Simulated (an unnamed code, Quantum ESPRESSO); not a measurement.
# LiCl (P6_3mc): zone-centre phonons, part 2 of 3

Which modes does LiCl (P6_3mc) have at the zone centre?

Quantum ESPRESSO 7.5; DFT LDA, scalar-relativistic, plane waves, GBRV ultrasoft pseudopotentials.

So far. Step 2 (A first look): A gap of 5.5 eV opens on this mesh, so the crystal is taken as an insulator; the start stands at -2.7 GPa. Step 4 (Ground state): The cell stands at 0.001 GPa, close enough for phonons. The relaxed cell has a = 3.800, c = 6.037 Å (conventional setting).

## 5. Zone-centre response

At q = 0 one unit cell holds all displacements; symmetry groups them into irreducible representations that are solved one by one. The response to a field gives ε∞ and the Born charges, which polar modes need.

ph.in

```
phonons
&INPUTPH
  prefix = 'x'
  outdir = './tmp'
  fildyn = 'g.dyn'
  tr2_ph = 1.0d-18
  epsil  = .true.
/
0.000000000 0.000000000 0.000000000
```

Started as:

```console
OMP_NUM_THREADS=1 mpirun -n 4 ph.x -nk 4 -in ph.in > ph.out
```

Log:

```text
[banners, grids, parts of the stress and lines that vanish by symmetry left out]
[banner, memory and clock lines left out]
Program PHONON v.7.5

     ./tmp/x.save/

     IMPORTANT: XC functional enforced from input :
     Exchange-correlation= PZ
                           (   1   1   0   0   0   0   0)
     Any further DFT definition will be discarded
     Please, verify this is what you really want

     G-vector sticks info

     negative rho (up, down):  2.799E-02 0.000E+00
     Reading collected, re-writing distributed wavefunctions in ./tmp/

     Number and degeneracy of irreps per q-point
       N         xq(1)         xq(2)         xq(3)   N irreps
       1   0.000000000   0.000000000   0.000000000       8
        1   1   1   1   2   2   2   2

     Calculation of q =    0.0000000   0.0000000   0.0000000

     phonons

     bravais-lattice index     =            0
     lattice parameter (alat)  =       7.1813  a.u.
     unit-cell volume          =     509.5091 (a.u.)^3
     number of atoms/cell      =            4
     number of atomic types    =            2
     kinetic-energy cut-off    =      45.0000  Ry
     charge density cut-off    =     270.0000  Ry
     convergence threshold     =      1.0E-18
     beta                      =       0.7000
     number of iterations used =            4
     Exchange-correlation= PZ
                           (   1   1   0   0   0   0   0)

     celldm(1)=    7.18131  celldm(2)=    0.00000  celldm(3)=    0.00000
     celldm(4)=    0.00000  celldm(5)=    0.00000  celldm(6)=    0.00000

     crystal axes: (cart. coord. in units of alat)
               a(1) = (  1.0000  0.0000  0.0000 )
               a(2) = ( -0.5000  0.8660  0.0000 )
               a(3) = (  0.0000  0.0000  1.5886 )

     reciprocal axes: (cart. coord. in units 2 pi/alat)
               b(1) = (  1.0000  0.5774 -0.0000 )
               b(2) = (  0.0000  1.1547  0.0000 )
               b(3) = (  0.0000 -0.0000  0.6295 )

     Atoms inside the unit cell:

     Cartesian axes

     site n.  atom      mass           positions (alat units)
        1  Li      6.9400   tau(    1) = (    0.50000    0.28868    1.39634  )
        2  Li      6.9400   tau(    2) = (   -0.00000    0.57735    0.60205  )
        3  Cl     35.4500   tau(    3) = (    0.50000    0.28868    0.78797  )
        4  Cl     35.4500   tau(    4) = (   -0.00000    0.57735    1.58226  )

     Computing dynamical matrix for
                    q = (   0.0000000   0.0000000   0.0000000 )

     13 Sym.Ops. (with q -> -q+G )

     G cutoff =  352.7050  (  38141 G-vectors)     FFT grid: ( 40, 40, 60)
     G cutoff =  235.1367  (  20845 G-vectors)  smooth grid: ( 32, 32, 50)
     number of k points=    21
                       cart. coord. in units 2pi/alat
        k(    1) = (   0.0000000   0.0000000   0.0000000), wk =   0.0138889
        k(    2) = (   0.0000000   0.0000000   0.1573729), wk =   0.0277778
        k(    3) = (   0.0000000   0.0000000  -0.3147459), wk =   0.0138889
        [... further k-points left out ...]

     PseudoPot. # 1 for Li read from file:
     ./pseudo/Li.upf
     Pseudo is Ultrasoft, Zval =  3.0
     Using radial grid of  751 points,  5 beta functions with:
                l(1) =   0
                l(2) =   0
                l(3) =   0
                l(4) =   1
                l(5) =   1
     Q(r) pseudized with 10 coefficients,  rinner =    1.150   1.150   1.150

     PseudoPot. # 2 for Cl read from file:
     ./pseudo/Cl.upf
     Pseudo is Ultrasoft + core correction, Zval =  7.0
     Using radial grid of  909 points,  6 beta functions with:
                l(1) =   0
                l(2) =   0
                l(3) =   1
                l(4) =   1
                l(5) =   2
                l(6) =   2
     Q(r) pseudized with  8 coefficients,  rinner =    1.300   1.300   1.300
                                                       1.300   1.300

     Mode symmetry, C_6v (6mm)  point group:

     Electric field:
     Dielectric constant
     Born effective charges as d Force / d E

     Atomic displacements:
     There are    8 irreducible representations

     Representation     1      1 modes -  To be done

     Representation     2      1 modes -  To be done

     Representation     3      1 modes -  To be done

     Representation     4      1 modes -  To be done

     Representation     5      2 modes -  To be done

     Representation     6      2 modes -  To be done

     Representation     7      2 modes -  To be done

     Representation     8      2 modes -  To be done

     Alpha used in Ewald sum =   2.6000

     negative rho (up, down):  2.799E-02 0.000E+00

     Electric Fields Calculation

      thresh= 1.000E-02 alpha_mix =  0.700 |ddv_scf|^2 =  1.341E-07

      thresh= 3.662E-05 alpha_mix =  0.700 |ddv_scf|^2 =  1.471E-08

      thresh= 1.213E-05 alpha_mix =  0.700 |ddv_scf|^2 =  7.369E-11

      thresh= 8.584E-07 alpha_mix =  0.700 |ddv_scf|^2 =  7.484E-13

      thresh= 8.651E-08 alpha_mix =  0.700 |ddv_scf|^2 =  4.893E-14

      thresh= 2.212E-08 alpha_mix =  0.700 |ddv_scf|^2 =  1.557E-16

      thresh= 1.248E-09 alpha_mix =  0.700 |ddv_scf|^2 =  2.465E-18

      thresh= 1.570E-10 alpha_mix =  0.700 |ddv_scf|^2 =  3.230E-19

     End of electric fields calculation

          Dielectric constant in cartesian axis

          (       2.622353456      -0.000000001       0.000000000 )
          (      -0.000000001       2.622353455      -0.000000000 )
          (       0.000000000       0.000000000       2.661822797 )

          Effective charges (d Force / dE) in cartesian axis without acoustic sum rule applied (asr)

           atom    1  Li    Mean Z*:        0.98843
      Ex  (        0.98077        0.00000        0.00000 )
      Ey  (        0.00000        0.98077        0.00000 )
      Ez  (       -0.00000       -0.00000        1.00376 )
           atom    2  Li    Mean Z*:        0.98843
      Ex  (        0.98077        0.00000        0.00000 )
      Ey  (        0.00000        0.98077       -0.00000 )
      Ez  (        0.00000        0.00000        1.00376 )
           atom    3  Cl    Mean Z*:       -0.99572
      Ex  (       -0.98820        0.00000        0.00000 )
      Ey  (        0.00000       -0.98820       -0.00000 )
      Ez  (        0.00000        0.00000       -1.01077 )
           atom    4  Cl    Mean Z*:       -0.99572
      Ex  (       -0.98820        0.00000       -0.00000 )
      Ey  (        0.00000       -0.98820       -0.00000 )
      Ez  (        0.00000        0.00000       -1.01077 )

          Effective charges Sum: Mean:       -0.01458
             -0.01485        0.00000       -0.00000
              0.00000       -0.01485        0.00000
             -0.00000       -0.00000       -0.01402

          Effective charges (d Force / dE) in cartesian axis with asr applied:
           atom    1  Li    Mean Z*:        0.99208
      E*x (        0.98448       -0.00000        0.00000 )
      E*y (       -0.00000        0.98448        0.00000 )
      E*z (       -0.00000       -0.00000        1.00726 )
           atom    2  Li    Mean Z*:        0.99208
      E*x (        0.98448       -0.00000        0.00000 )
      E*y (       -0.00000        0.98448        0.00000 )
      E*z (        0.00000        0.00000        1.00726 )
           atom    3  Cl    Mean Z*:       -0.99208
      E*x (       -0.98448        0.00000        0.00000 )
      E*y (        0.00000       -0.98448       -0.00000 )
      E*z (        0.00000        0.00000       -1.00726 )
           atom    4  Cl    Mean Z*:       -0.99208
      E*x (       -0.98448        0.00000       -0.00000 )
      E*y (        0.00000       -0.98448        0.00000 )
      E*z (        0.00000       -0.00000       -1.00726 )

     Representation #   1 mode #   1

     Self-consistent Calculation

      thresh= 1.000E-02 alpha_mix =  0.700 |ddv_scf|^2 =  8.763E-07

      thresh= 9.361E-05 alpha_mix =  0.700 |ddv_scf|^2 =  8.112E-08

      thresh= 2.848E-05 alpha_mix =  0.700 |ddv_scf|^2 =  1.020E-09

      thresh= 3.194E-06 alpha_mix =  0.700 |ddv_scf|^2 =  2.516E-12

      thresh= 1.586E-07 alpha_mix =  0.700 |ddv_scf|^2 =  2.396E-14

      thresh= 1.548E-08 alpha_mix =  0.700 |ddv_scf|^2 =  1.819E-15

[...]
End of self-consistent calculation

     Convergence has been achieved

     Representation #   2 mode #   2

     Self-consistent Calculation

[...]
End of self-consistent calculation

     Convergence has been achieved

     Representation #   3 mode #   3

     Self-consistent Calculation

[...]
End of self-consistent calculation

     Convergence has been achieved

     Representation #   4 mode #   4

     Self-consistent Calculation

[...]
End of self-consistent calculation

     Convergence has been achieved

     Representation #   5 modes #   5   6

     Self-consistent Calculation

[...]
End of self-consistent calculation

     Convergence has been achieved

     Representation #   6 modes #   7   8

     Self-consistent Calculation

[...]
End of self-consistent calculation

     Convergence has been achieved

     Representation #   7 modes #   9  10

     Self-consistent Calculation

[...]
End of self-consistent calculation

     Convergence has been achieved

     Representation #   8 modes #  11  12

     Self-consistent Calculation

      thresh= 1.000E-02 alpha_mix =  0.700 |ddv_scf|^2 =  2.951E-07

      thresh= 5.432E-05 alpha_mix =  0.700 |ddv_scf|^2 =  3.302E-08

      thresh= 1.817E-05 alpha_mix =  0.700 |ddv_scf|^2 =  2.858E-10

      thresh= 1.691E-06 alpha_mix =  0.700 |ddv_scf|^2 =  1.484E-12

      thresh= 1.218E-07 alpha_mix =  0.700 |ddv_scf|^2 =  7.910E-15

      thresh= 8.894E-09 alpha_mix =  0.700 |ddv_scf|^2 =  4.561E-17

      thresh= 6.753E-10 alpha_mix =  0.700 |ddv_scf|^2 =  3.000E-19

     End of self-consistent calculation

     Convergence has been achieved

     Number of q in the star =    1
     List of q in the star:
          1   0.000000000   0.000000000   0.000000000

          Dielectric constant in cartesian axis

          (       2.622353456      -0.000000001       0.000000000 )
          (      -0.000000001       2.622353455      -0.000000000 )
          (       0.000000000       0.000000000       2.661822797 )

          Effective charges (d Force / dE) in cartesian axis without acoustic sum rule applied (asr)

           atom    1  Li    Mean Z*:        0.98843
      Ex  (        0.98077        0.00000        0.00000 )
      Ey  (        0.00000        0.98077        0.00000 )
      Ez  (       -0.00000       -0.00000        1.00376 )
           atom    2  Li    Mean Z*:        0.98843
      Ex  (        0.98077        0.00000        0.00000 )
      Ey  (        0.00000        0.98077       -0.00000 )
      Ez  (        0.00000        0.00000        1.00376 )
           atom    3  Cl    Mean Z*:       -0.99572
      Ex  (       -0.98820        0.00000        0.00000 )
      Ey  (        0.00000       -0.98820       -0.00000 )
      Ez  (        0.00000        0.00000       -1.01077 )
           atom    4  Cl    Mean Z*:       -0.99572
      Ex  (       -0.98820        0.00000       -0.00000 )
      Ey  (        0.00000       -0.98820       -0.00000 )
      Ez  (        0.00000        0.00000       -1.01077 )

          Effective charges Sum: Mean:       -0.01458
             -0.01485        0.00000       -0.00000
              0.00000       -0.01485        0.00000
             -0.00000       -0.00000       -0.01402

          Effective charges (d Force / dE) in cartesian axis with asr applied:
           atom    1  Li    Mean Z*:        0.99208
      E*x (        0.98448       -0.00000        0.00000 )
      E*y (       -0.00000        0.98448        0.00000 )
      E*z (       -0.00000       -0.00000        1.00726 )
           atom    2  Li    Mean Z*:        0.99208
      E*x (        0.98448       -0.00000        0.00000 )
      E*y (       -0.00000        0.98448        0.00000 )
      E*z (        0.00000        0.00000        1.00726 )
           atom    3  Cl    Mean Z*:       -0.99208
      E*x (       -0.98448        0.00000        0.00000 )
      E*y (        0.00000       -0.98448       -0.00000 )
      E*z (        0.00000        0.00000       -1.00726 )
           atom    4  Cl    Mean Z*:       -0.99208
      E*x (       -0.98448        0.00000       -0.00000 )
      E*y (        0.00000       -0.98448        0.00000 )
      E*z (        0.00000       -0.00000       -1.00726 )

     Diagonalizing the dynamical matrix

     q = (    0.000000000   0.000000000   0.000000000 )

 **************************************************************************
     freq (    1) =      -0.423207 [THz] =     -14.116656 [cm-1]
     freq (    2) =      -0.418318 [THz] =     -13.953583 [cm-1]
     freq (    3) =      -0.418318 [THz] =     -13.953583 [cm-1]
     freq (    4) =       2.064139 [THz] =      68.852272 [cm-1]
     freq (    5) =       2.064139 [THz] =      68.852272 [cm-1]
     freq (    6) =       5.727303 [THz] =     191.042259 [cm-1]
     freq (    7) =      10.173728 [THz] =     339.359024 [cm-1]
     freq (    8) =      10.784058 [THz] =     359.717453 [cm-1]
     freq (    9) =      10.784058 [THz] =     359.717453 [cm-1]
     freq (   10) =      10.884500 [THz] =     363.067838 [cm-1]
     freq (   11) =      10.884500 [THz] =     363.067839 [cm-1]
     freq (   12) =      11.726615 [THz] =     391.157777 [cm-1]
 **************************************************************************

     Mode symmetry, C_6v (6mm)  point group:

     freq (   1-   1) =        -14.1  [cm-1]   --> A_1             I+R
     freq (   2-   3) =        -14.0  [cm-1]   --> E_1             I+R
     freq (   4-   5) =         68.9  [cm-1]   --> E_2             R
     freq (   6-   6) =        191.0  [cm-1]   --> B_1
     freq (   7-   7) =        339.4  [cm-1]   --> A_1             I+R
     freq (   8-   9) =        359.7  [cm-1]   --> E_2             R
     freq (  10-  11) =        363.1  [cm-1]   --> E_1             I+R
     freq (  12-  12) =        391.2  [cm-1]   --> B_1
```

This step gave:

* miss of the charge sum rule: 0.01486 e
* largest acoustic frequency at the zone centre before the sum rule: -14.12 cm⁻¹
* highest optical zone-centre mode (no LO-TO term): 391.2 cm⁻¹
* lowest optical zone-centre mode: 68.85 cm⁻¹
* mean high-frequency dielectric constant: 2.636
* largest Born charge in size (third of the trace): 0.9957 e

Optical modes; normalised displacements of the dynamical-matrix file. The modes at Γ (shares of kinetic energy by element, %):

```tsv
mode	frequency (cm⁻¹)	symmetry	Li %	Cl %
1	68.9	E2	16	84
2	68.9	E2	16	84
3	191.0	B1	2	98
4	339.4	A1	83	17
5	359.7	E2	84	16
6	359.7	E2	84	16
7	363.1	E1	83	17
8	363.1	E1	83	17
9	391.2	B1	98	2
```

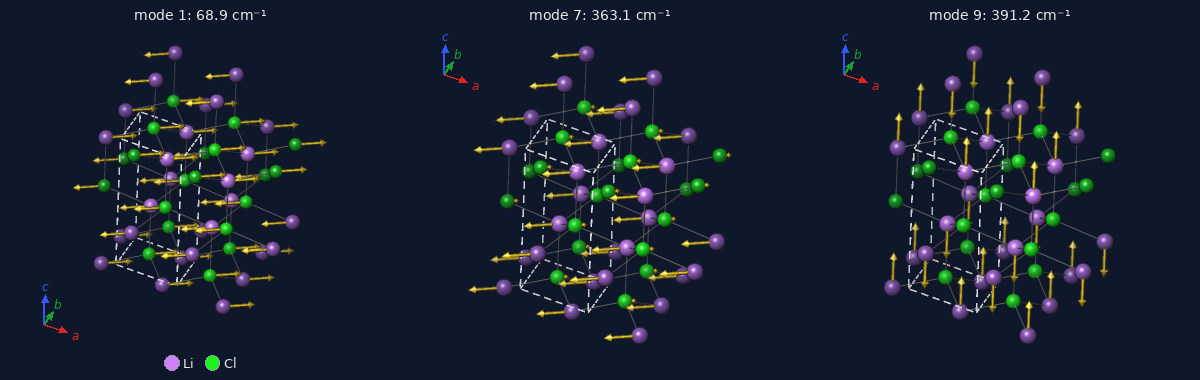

Displacement patterns of modes 1, 7 and 9 at Γ; arrows are exaggerated. 2×2×1 cells are drawn. Some periodic images of atoms are drawn too.

Born charge (rows field, columns displacement), before the sum rule (e), principal values of the symmetric part by kind of site:

```tsv
atom	atoms with these values	low	middle	high	mean
Li1	2	0.98	0.98	1.00	0.99
Cl3	2	-1.01	-0.99	-0.99	-1.00
```

In full for Li1:

```
0.98 0.00 0.00
0.00 0.98 0.00
0.00 0.00 1.00
```

High-frequency dielectric tensor:

```
2.62 0.00 0.00
0.00 2.62 0.00
0.00 0.00 2.66
```

The acoustic modes at Γ come out as far as 14.1 cm⁻¹ from zero, where they should vanish, a sizeable error of basis and grid; the Born charges miss their sum rule by 0.015 e, which is good.

## 6. Modes with the sum rule

A rigid shift of the crystal must cost nothing, but grids and finite bases break this; the acoustic sum rule is imposed before the matrix is diagonalised again. With Born charges the intensities follow, and the static dielectric tensor.

dynmat.in

```
&INPUT
  fildyn = 'g.dyn'
  asr    = 'simple'
  lperm  = .true.
/
```

Started as:

```console
dynmat.x -in dynmat.in > dynmat.out
```

Log:

```text
[banner, memory and clock lines left out]
Program DYNMAT v.7.5

     Reading Dynamical Matrix from file g.dyn
     ...Force constants read
     ...epsilon and Z* read
     A direction for q was not specified:TO-LO splitting will be absent

     Polarizability (A^3 units)
     multiply by 0.647178 for Clausius-Mossotti correction
         9.747449   -0.000000    0.000000
        -0.000000    9.747449    0.000000
         0.000000   -0.000000    9.984589

     IR activities are in (D/A)^2/amu units

# mode   [cm-1]    [THz]      IR
    1     -0.00   -0.0000    0.0000
    2     -0.00   -0.0000    0.0000
    3      0.00    0.0000    0.0000
    4     70.20    2.1045    0.0000
    5     70.20    2.1045    0.0000
    6    191.21    5.7322    0.0000
    7    340.56   10.2096    8.0663
    8    360.88   10.8188    0.0000
    9    360.88   10.8188    0.0000
   10    364.21   10.9186    7.7055
   11    364.21   10.9186    7.7055
   12    392.37   11.7630    0.0000

Electronic dielectric permittivity tensor (relative, adimensional)
         2.622353   -0.000000    0.000000
        -0.000000    2.622353    0.000000
         0.000000   -0.000000    2.661823

 ... with zone-center polar mode contributions
         4.263346   -0.000000   -0.000000
        -0.000000    4.263346    0.000000
        -0.000000    0.000000    4.626498

3 [cm-1]
[end of the log left out, with the tail of the file of modes that dynmat.x writes under the same name]
```

Read from the output:

```yaml
highest_optical_zone_centre_mode_no_lo_to_term: 392.4 cm⁻¹
lowest_optical_zone_centre_mode: 70.2 cm⁻¹
mean_static_dielectric_constant: 4.384
```

Zone-centre frequencies as printed; negative means imaginary. Modes:

```tsv
mode	frequency (cm⁻¹)
1	0
2	0
3	0
4	70.2
5	70.2
6	191.2
7	340.6
8	360.9
9	360.9
10	364.2
11	364.2
12	392.4
```

Degenerate modes summed, no LO-TO term. Lines of the infrared spectrum (strongest = 100):

```tsv
position (cm⁻¹)	lines merged	label	IR intensity, relative
70	2	E2	0.0
191	1	B1	0.0
341	1	A1	52
361	2	E2	0.0
364	2	E1	100
392	1	B1	0.0
```

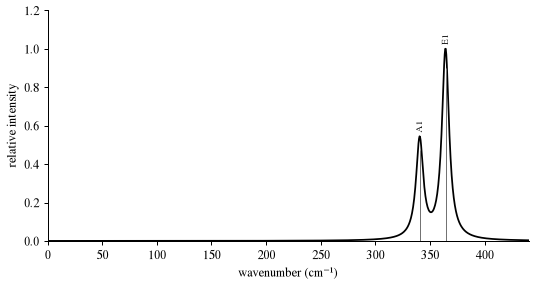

The infrared spectrum, broadened with Lorentzians of width 8 cm⁻¹; bars mark the lines.

Static dielectric tensor (ions relaxed, fixed cell):

```
4.26 0.00 0.00
0.00 4.26 0.00
0.00 0.00 4.63
```

The rule also moves an optical mode by 1.4 cm⁻¹.

## 7. Sum rules set otherwise (asr no)

Without the rule the raw error of the acoustic modes shows.

dynmat.in

```
&INPUT
  fildyn = 'g.dyn'
  asr    = 'no'
  lperm  = .true.
/
```

Started as:

```console
dynmat.x -in dynmat.in > dynmat.out
```

Log:

```text
[banner, memory and clock lines left out]
Program DYNMAT v.7.5

     Reading Dynamical Matrix from file g.dyn
     ...Force constants read
     ...epsilon and Z* read
     A direction for q was not specified:TO-LO splitting will be absent

     Polarizability (A^3 units)
     multiply by 0.647178 for Clausius-Mossotti correction
         9.747449   -0.000000    0.000000
        -0.000000    9.747449    0.000000
         0.000000   -0.000000    9.984589

     IR activities are in (D/A)^2/amu units

# mode   [cm-1]    [THz]      IR
    1    -14.12   -0.4232    0.0000
    2    -13.95   -0.4183    0.0000
    3    -13.95   -0.4183    0.0000
    4     68.85    2.0641    0.0000
    5     68.85    2.0641    0.0000
    6    191.04    5.7273    0.0000
    7    339.36   10.1737    8.0286
    8    359.72   10.7841    0.0000
    9    359.72   10.7841    0.0000
   10    363.07   10.8845    7.6665
   11    363.07   10.8845    7.6665
   12    391.16   11.7266    0.0000

Electronic dielectric permittivity tensor (relative, adimensional)
         2.622353   -0.000000    0.000000
        -0.000000    2.622353    0.000000
         0.000000   -0.000000    2.661823

 ... with zone-center polar mode contributions
         4.265292   -0.000000   -0.000000
        -0.000000    4.265292    0.000000
        -0.000000    0.000000    4.631161

2 [cm-1]
[end of the log left out, with the tail of the file of modes that dynmat.x writes under the same name]
```

Read from the output:

| Quantity | Value |
| --- | --- |
| highest optical zone-centre mode (no LO-TO term) | 391.2 cm⁻¹ |
| lowest optical zone-centre mode | 68.85 cm⁻¹ |
| mean static dielectric constant | 4.387 |

Zone-centre frequencies as printed; negative means imaginary. Modes:

```tsv
mode	frequency (cm⁻¹)
1	-14.12
2	-13.95
3	-13.95
4	68.85
5	68.85
6	191
7	339.4
8	359.7
9	359.7
10	363.1
11	363.1
12	391.2
```

Against the first rule no mode moves by more than 14.2 cm⁻¹.

(Continued in part 3 of 3.)

[Host names and launcher messages were left out of these logs when they were recorded.]

[Logs are printed without paths, hosts, clocks, repeated set-up lines and the standing remarks that a program may print on its own settings, such as how far it seeks lower states.]

[Hosts, paths, dates, database ids (printed as entryN), source tags and the programs' standing remarks are cut or masked in the printed files.]
